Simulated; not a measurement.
# CaF₂: projected density of states

Fluorite (CaF₂) in the cubic space group Fm3̄m; a = 5.462 Å. Computed with r²SCAN (a plane-wave cutoff of 500 eV and 8 × 8 × 8 k-points); the density of states was taken on 14 × 14 × 14 k-points. Zero is the top of the valence band. Much of the empty weight without a curve is what the projection leaves unassigned; part of that should be Ca 3d, which it lacks.

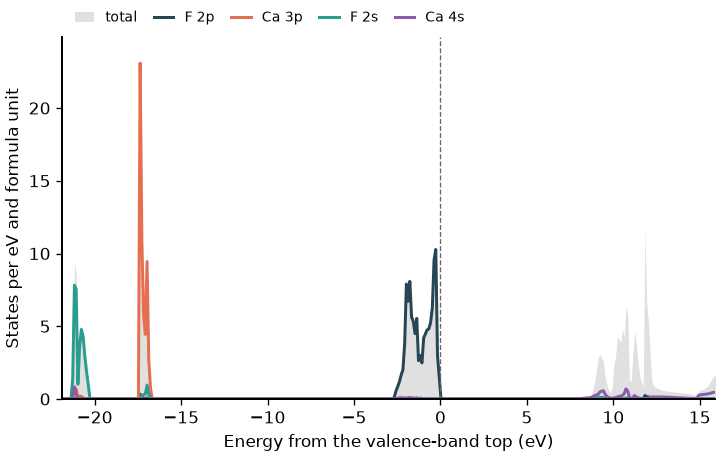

At the top of the valence band, within 1 eV of its edge, the states are nearly all F 2p (98 %). The gap is 8.0 eV wide. The highest peak of filled states in the plot, at about −17.4 eV, is nearly all Ca 3p (97 %). The filled states in the plot form three groups, at least 3.0 eV from each other: 12 electrons per formula unit between −2.7 and 0.0 eV (F 2p leads), 6 electrons per formula unit between −17.4 and −16.8 eV (Ca 3p leads) and 4 electrons per formula unit between −21.3 and −20.4 eV (F 2s leads).

r²SCAN as a rule gives too small a gap.

Cost of the run (SCF, bands and DOS, r2SCAN, CaF2, 3 atoms, k-mesh 8×8×8, cutoff 500 eV, dense mesh 14×14×14): 6 s of wall time on 2 threads of Intel Xeon Platinum 8259CL at 2.50GHz (Skylake/Cascade Lake), shared host.
